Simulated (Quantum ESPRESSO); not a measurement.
# MnV: fixed-moment calculation

MnV (space group Pm3̄m, No. 221), a = 2.900 Å. The total spin moment was held at a series of values (the cell holds 2 atoms), computed with PBEsol in Quantum ESPRESSO (a plane-wave cutoff of 544 eV and 10 × 10 × 10 k-points). The second plot shows the slope dE/dM, which is the magnetic field needed to hold each moment (1 meV/μB is 17.3 T). Energies count from the state without a moment.

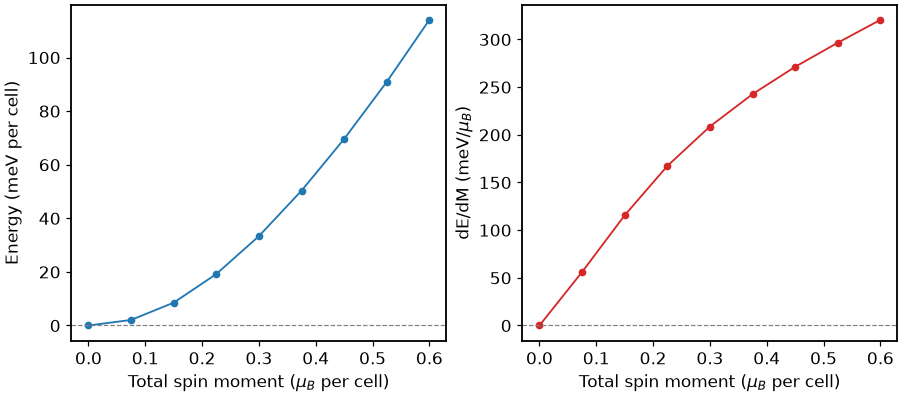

Any uniform moment costs energy: at this level the crystal isn't a ferromagnet. A moment of 0.07 μB per cell costs 2.1 meV and takes a field of about 970 T to hold. Antiferromagnetic orders need runs of their own, so this doesn't tell whether one of them lies lower.

Wall times in the study that this comes from, which may hold more runs than are used here (Quantum ESPRESSO's pw.x, SCF, PBEsol, spin-polarised, MnV, 2 atoms, k-mesh 10×10×10, cutoff 544.2 eV): 10 runs, 15 to 25 s each, on 2 MPI ranks of Intel Xeon Platinum 8488C (Sapphire Rapids), shared host.

[This study's Quantum ESPRESSO runs used version 7.5.]
